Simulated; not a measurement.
# SiC (F-43m): Al_Si, q = +1, part 2 of 2

Aim: the structure, spin and electronic states of Al_Si in SiC (F-43m) with charge +1. The model is a cell of 54 host atoms with 1 Si taken out and 1 Al put in.

Plane-wave PAW DFT, r2SCAN; relaxation and single points of a defect supercell at fixed charge in a uniform background.

So far: Starting point; Relaxation, r2SCAN.

**2. Relaxation, r2SCAN (continued)**

Level of this step: plane-wave PAW DFT, r2SCAN; relaxation of all atoms of a defect supercell at fixed charge in a uniform background; PAW set soft_1.

Relaxation path:

```tsv
step	energy less that of the first step (eV)	largest force component (eV/Å)
1	0.0000	2.7710
2	-1.7146	1.4381
3	-2.2643	0.0823
4	-2.2658	0.0182
5	-2.2658	0.0182
```

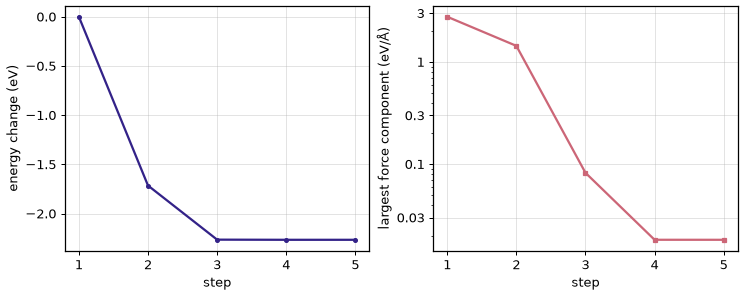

Energy and largest force along the relaxation.

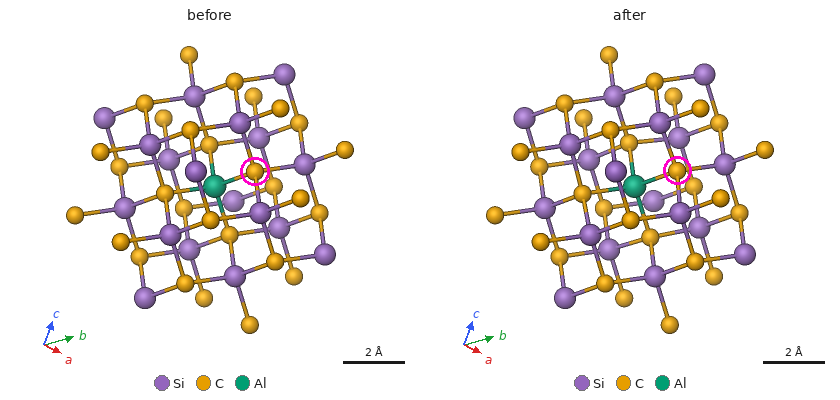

Before and after: the atoms that start within 5 Å of the centre. C36, which moves most, is ringed if it is among them.

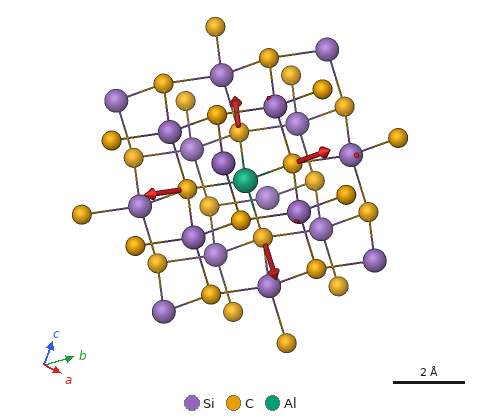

Displacements in the relaxation from the typed sites near the centre, exaggerated, the mean shift taken out; the longest in the cell stands for 0.10 Å.

The atoms that moved most (Å, from the sites as typed, ahead of the random displacement, the mean shift of all atoms taken out):

```tsv
atom	dx	dy	dz	length
C36	0.059	0.059	0.059	0.102
C30	-0.054	0.056	-0.054	0.094
C34	-0.054	-0.054	0.055	0.094
C18	0.055	-0.053	-0.054	0.093
Si31	0.003	0.003	-0.007	0.008
Si23	0.002	-0.007	0.002	0.008
Si53	-0.006	0.003	0.003	0.007
```

The largest force component ends at 0.0182 eV/Å, within the tolerance of 0.02 eV/Å. The energy fell by 2.27 eV, counted from the randomly displaced start.

Neighbours of Al35 at the end:

```tsv
atom	distance (Å)
C34	1.979
C18	1.979
C30	1.981
C36	1.991
Si33	3.079
Si17	3.079
Si29	3.080
Si5	3.083
Si21	3.083
Si51	3.083
Si13	3.084
Si25	3.084
Si47	3.084
Si23	3.086
Si53	3.087
Si31	3.087
```

**3. Single point**

This run also reports how far each state near the gap is spread, and the spin density at the nuclei.

Input file qp1_M2.point/input.yaml:

```yaml
crystal:
  checkpoint: "../qp1_M2.relax.run"
  host: checkpoint
total_charge: 1
basis:
  ecutwfc: 500
  xc_grid: 2
hamiltonian:
  xc: r2scan
  pseudopotentials: { kind: paw, paw: { folder: soft_1 } }
kpoints:
  mp_grid: { grid: [2, 2, 2], shift: [0.5, 0.5, 0.5] }
magnetization:
  spin_polarized: true
  initial_magnetization: 2
  spin_locking: { lock_magnetization: hard }
scf:
  occupations: { method: fixed }
  max_iter: 100
output:
  forces: true
  eigenvalues: true
  charged_corrections:
    epsilon: 7.06
    static_epsilon: 10.43
    defect_position: [0.333333, 0.666667, 0.666667]
  eigenstates: { localisation: true }
  populations: true
  efg: {}
checkpoint:
  read: "../qp1_M2.relax.run"
  write: "../qp1_M2.point.run"
  compress: false
  write_wavefunctions: false
  write_every: 100000
```

On the command line:

```console
dft run input.yaml --threads 4 --pin off --max-ram 7536MiB --backend cpu --events-out ev --progress --plain --runs-dir out
```

Numbers of over 12 decimals in the logs are rounded to 6 here.

The log of the run:

```text
[...]
crystal.checkpoint: the structure is that of <dir>, a `relax` run, at its step 5: its result, under r2scan at a charge of 1 e; 54 atoms read, 0 with a starting moment; crystal.structure_sha256 for this input is
[...]
Crystal: 54 atoms, lattice volume = 558.142 Å³
Basis set: ecut = 500 eV, 14163 PW (Γ), exchange–correlation on 144×144×144 points (8 copies of the dense FFT grid, shifted against one another)
Bands: 162, of which v1, the nominal top of the filled ones, is band 107 counted from 1 (106 counted from 0)
Symmetry: 1 space group operations
[...]
k-points: 4 of 8 (time reversal used)
[...]
Stability of the state it starts from, as read at its close in the collinear treatment: not read, because the mixer in use, unlike msr1, does not test its closes by its own steps (another_mixer); its run was given moments
Starting moments: Σ|m| = 2 μB on 54 of 54 sites; this step starts from the density that it was given
[...]
SCF iter   1: F=—  HF=-23974.595828 eV  |F-HF|=—  |Δ(HF+E_count)|=         —  Δρ=8.95e-7 (↑8.94e-7 ↓8.95e-7)  dr2=1.37e-8  dr2_τ=6.77e-11  dr2_m=7.42e-12  M=2.000 μB ∫|m|=2.215 μB  β_m=1.20  ethr=2.03e-11  ⟨swp⟩=3.0  Hψ=3046  notcnv=0
[...]
SCF iter   2: F=-23974.595828 eV  HF=-23974.595828 eV  |F-HF|=4.51e-9  |Δ(HF+E_count)|=   3.25e-9  Δρ=6.80e-7 (↑6.79e-7 ↓6.80e-7)  dr2=7.82e-9  dr2_τ=3.85e-11  dr2_m=2.16e-12  M=2.000 μB ∫|m|=2.215 μB  ethr=6.39e-12  ⟨swp⟩=2.0  Hψ=2184  notcnv=0
SCF 1 converged in 2 iterations: F = -23974.595828 eV  dr2 = 7.82e-9
[...]
this state was not tested for a lower state beside it, because the mixer in use, unlike msr1, does not test its closes by its own steps (another_mixer; see scf.mixing.algorithm and scf.lower_state_search)
SCF converged after 2 iterations
Magnetization: 2.0000 μB (108.0000 up, 106.0000 down)
Absolute magnetization: 2.2212 μB (∫|ρ↑−ρ↓|, with the PAW one-centre terms)
[...]
Per-site moments (μB) at R_I (Å): [(0.000128943, 0.777588), (0.021159, 0.777233), (0.000189433, 0.777099), [... 51 left out ...]
Free energy (F): -23974.595828 eV
[...]
Internal energy: -23974.595828 eV  (E = F + TS)
E sigma→0 (E₀):  -23974.595828 eV
Fermi energy:    9.164351 (↑ 9.193730, ↓ 8.917542) eV
[...]
--- Forces (eV/Å), atoms counted from 1 ---
  atom   1  Si     0.00156090    -0.00532219    -0.00025254
  atom   2  C     -0.00474612     0.00387073     0.00246850
  [... 15 atoms left out ...]
  atom  18  C      0.00827314    -0.00554556     0.00180018
  [... 2 atoms left out ...]
  atom  21  Si    -0.00187799     0.00444811     0.00133112
  [... 7 atoms left out ...]
  atom  29  Si    -0.00154476     0.00532300     0.00454049
  atom  30  C      0.00270375    -0.01219229     0.00429157
  [... 2 atoms left out ...]
  atom  33  Si    -0.00342049     0.00415131    -0.00641761
  atom  34  C     -0.00206095    -0.00674288     0.00771723
  atom  35  Al    -0.00621317     0.01449221    -0.00770068
  atom  36  C      0.00700911    -0.00041275     0.00267824
  [... 10 atoms left out ...]
  atom  47  Si    -0.00406897     0.00229037     0.00725979
  [... 3 atoms left out ...]
  atom  51  Si    -0.00282248     0.01206078    -0.00377185
  [... 3 atoms left out ...]
  max |Σ_I F_I| component: 6.03e-3 eV/Å
--- PAW observables at the nuclei: V_zz in 10²¹ V/m², potentials from the cell's mean, atoms counted from 1 ---
  [... 34 lines on atoms farther from the defect left out ...]
  atom  18  C  V_zz =    +0.058121   η = 0.5656   by run symmetry: allowed
            electrostatic potential = -418.645024 V   contact ρ = 865.968290 e/Å³   contact ρ_s (e/Å³): all electrons +0.121157, valence +0.270967
  [... 4 lines on atoms farther from the defect left out ...]
  atom  21  Si V_zz =    -0.666555   η = 0.6867   by run symmetry: allowed
[...]
atom  29  Si V_zz =    -0.613308   η = 0.8685   by run symmetry: allowed
[...]
atom  30  C  V_zz =    +0.063170   η = 0.2084   by run symmetry: allowed
[...]
atom  33  Si V_zz =    -0.614604   η = 0.8152   by run symmetry: allowed
[...]
atom  34  C  V_zz =    +0.060121   η = 0.5461   by run symmetry: allowed
[...]
atom  35  Al V_zz =    +0.362219   η = 0.1316   by run symmetry: allowed
[...]
atom  36  C  V_zz =    +0.407900   η = 0.0071   by run symmetry: allowed
[...]
atom  47  Si V_zz =    -0.677073   η = 0.6930   by run symmetry: allowed
[...]
atom  51  Si V_zz =    -0.670836   η = 0.6722   by run symmetry: allowed
[...]
--- Charged-cell corrections in eV (Makov–Payne, q = +1.000 e, ε = 7.060 of the electrons, 10.430 with the ions) ---
[...]
E_corr1          = +0.357746  (monopole, q²α_M/2εL)
  F Makov-Payne    = n/a  (the rows are of the electrons' constant alone; dft place-levels tells what screens the charge)
[...]
--- Band table (eV; the first three rows and the last of 8) ---
[...]
[... further k-points left out ...]
--- Löwdin populations: 54 sites ---
  site symbol       q [e]    m [muB]
     0     Si      2.9343    -0.0051
     1      C      4.9502     0.0342
  [... 15 atoms left out ...]
    17      C      4.9741     0.2078
  [... 2 atoms left out ...]
    20     Si      2.9307    -0.0115
  [... 7 atoms left out ...]
    28     Si      2.9299    -0.0098
    29      C      4.9731     0.2097
  [... 2 atoms left out ...]
    32     Si      2.9298    -0.0097
    33      C      4.9741     0.2079
    34     Al      2.0596     0.0371
    35      C      4.9612     0.2370
  [... 10 atoms left out ...]
    46     Si      2.9308    -0.0117
  [... 3 atoms left out ...]
    50     Si      2.9307    -0.0116
  [... 3 atoms left out ...]
  spilling = 0.009827 (of n_electrons = 214.000000)
```

Run time: 59 s. Hardware: 4 threads of Intel Xeon Platinum 8259CL at 2.50GHz (Skylake/Cascade Lake), shared host; peak memory 2.8 GiB; 3.5 min of CPU time.

States next to the filling edge at the first k-point, on the run's own zero (eigenstates.tsv). The participation number counts the atoms that a state is spread over, of 54; bands count from 0.

```tsv
spin	band	energy (eV)	occupation	participation	largest share on	share
down	100	8.483	1.00	37.6	C6	0.04
down	101	8.599	1.00	33.6	C28	0.06
down	102	8.600	1.00	33.6	C16	0.06
down	103	8.882	1.00	11.7	C36	0.24
down	104	8.916	1.00	28.5	C18	0.09
down	105	8.918	1.00	28.4	C30	0.10
down	106	9.413	0.00	20.2	C18	0.12
down	107	9.416	0.00	19.9	C30	0.15
down	108	12.245	0.00	50.0	Si9	0.03
down	109	12.258	0.00	49.9	Si15	0.03
down	110	12.258	0.00	49.9	Si7	0.03
up	102	8.490	1.00	32.7	C16	0.08
up	103	8.576	1.00	27.4	C36	0.11
up	104	8.729	1.00	26.7	C18	0.11
up	105	8.730	1.00	26.7	C30	0.11
up	106	9.193	1.00	35.8	C18	0.06
up	107	9.194	1.00	35.7	C30	0.07
up	108	12.220	0.00	50.0	Si9	0.03
up	109	12.241	0.00	49.9	Si3	0.03
up	110	12.241	0.00	49.9	Si7	0.03
up	111	12.983	0.00	49.7	Si17	0.03
up	112	12.987	0.00	51.1	Si23	0.03
```

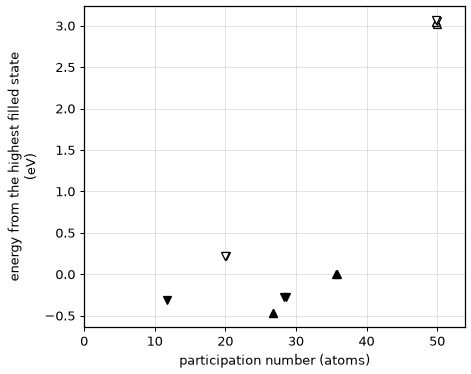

States next to the filling edge at the first k-point: energy against spread. Filled marks are occupied, open marks empty; triangles up and down are the spins.

Under r2SCAN at the first k-point of a 2×2×2 shifted mesh, the highest filled state is spin up, spread over 36 of 54 atoms, and the lowest empty one, 0.22 eV above it, is spin down, spread over 20 of 54 atoms.

Löwdin populations of the atoms near the centre, and their excess over far atoms of the same element, which can also hold differences between inequivalent host sites (the log counts sites from 0):

```tsv
atom	distance from the centre (Å)	electrons	excess
Al35	0.01	2.060	-
C34	1.97	4.974	0.035
C30	1.98	4.973	0.034
C18	1.98	4.974	0.035
C36	1.99	4.961	0.022
Si33	3.08	2.930	-0.004
Si51	3.08	2.931	-0.003
Si21	3.08	2.931	-0.003
```

The largest moments in the atoms' spheres: C36 0.14, C30 0.13, C34 0.13, C18 0.13, C24 0.08, C32 0.08 μB.

Isotropic hyperfine couplings from the contact spin densities (Fermi contact term with core polarisation, no dipolar part), the largest:

```tsv
atom	isotope	distance from the centre (Å)	contact spin density (e/Å³)	A (MHz)
Al35	27Al	0.01	-0.189	-16.3
Si23	29Si	3.08	-0.176	11.6
Si31	29Si	3.09	-0.175	11.6
Si53	29Si	3.08	-0.175	11.6
Si19	29Si	5.33	-0.173	11.4
Si41	29Si	5.33	-0.173	11.4
Si49	29Si	5.33	-0.173	11.4
C36	13C	1.99	0.134	11.2
Si47	29Si	3.08	-0.166	10.9
Si25	29Si	3.09	-0.166	10.9
```

From the caveats of place-levels on the r2SCAN run of this state at a 2×2×2 shifted mesh, each cut to its opening words:

- charge +1 (2 μB): it parts from the run at its places by a charge that spreads by about 1.6 Å along one vector (1.3 Å or more is wide), by its potential at epsilon 7.06, taken [...]
- charge +1 (2 μB): its alignment with the host at atomic sites is doubtful: the mean over the far sites moves by -0.0909 eV from their farther parts to their nearer, more than [...]
- charge +1 (2 μB): flagged: stability check not made

**4. Results**

| Item | Value |
| --- | --- |
| charge | +1 |
| total moment | 2.00 μB, locked in the input |
| energy over the lowest state of this charge, uncorrected | 0.04 eV |
| energy gained in the first finished relaxation of this state as set up | 2.27 eV, from the randomly displaced start |
| largest displacement from the ideal sites | 0.10 Å |
| neighbours of Al35 | C 1.98, C 1.98, C 1.98, C 1.99, Si 3.08, Si 3.08, Si 3.08, Si 3.08, Si 3.08, Si 3.08, Si 3.08, Si 3.08, Si 3.08, Si 3.09 Å |
| move of Al35 off its site | 0.00 Å |
| highest filled state at the first k-point | spin up, spread over 36 of 54 atoms |
| lowest empty state at the first k-point | 0.22 eV above it, spin down, spread over 20 of 54 atoms |
| largest moment in an atom's sphere | 0.14 μB on C36 |

What this shows: At charge +1 the cell relaxes by 2.27 eV from its start (a figure that depends in part on that start) in its first finished relaxation; after the last one (r2SCAN) atoms stand up to 0.10 Å from the ideal sites; at the first k-point the highest filled state is spread over 36 of 54 atoms and the lowest empty one lies 0.22 eV above it. place-levels (r2SCAN) holds charge +1 at 0 μB (lowest) and 2 μB (0.07 eV over the lowest), and puts (+1/0) at -0.03 eV (with band filling) above the valence top, with a gap of 1.71 eV. Another run of this charge, with another spin or start, lies 0.04 eV lower under r2SCAN at a 2×2×2 shifted mesh, a margin that sampling or further relaxation can turn. The energy fell by 2.266 eV from the randomly displaced start; against the sites as typed, C36 ends farthest off, by 0.10 Å, once the mean shift is taken out. Under r2SCAN the spin or a carrier reads as spread out; as far as it is, those hyperfine couplings shrink as the cell grows and aren't those of a centre alone. Keep in mind: r2SCAN makes the gap too small and tends to spread out bound carriers.

[Logs are printed without paths, hosts, clocks, repeated set-up lines and the standing remarks that a program may print on its own settings, such as how far it seeks lower states.]

[Hosts, paths, dates, database ids (printed as entryN), source tags and the programs' standing remarks are cut or masked in the printed files.]

[A defect's name tells the site on which it was built; relaxed atoms can leave that site.]

[For some hosts the program warned that the k-mesh of the response run may be too coarse for force constants and the static dielectric constant; such warnings are not shown here.]
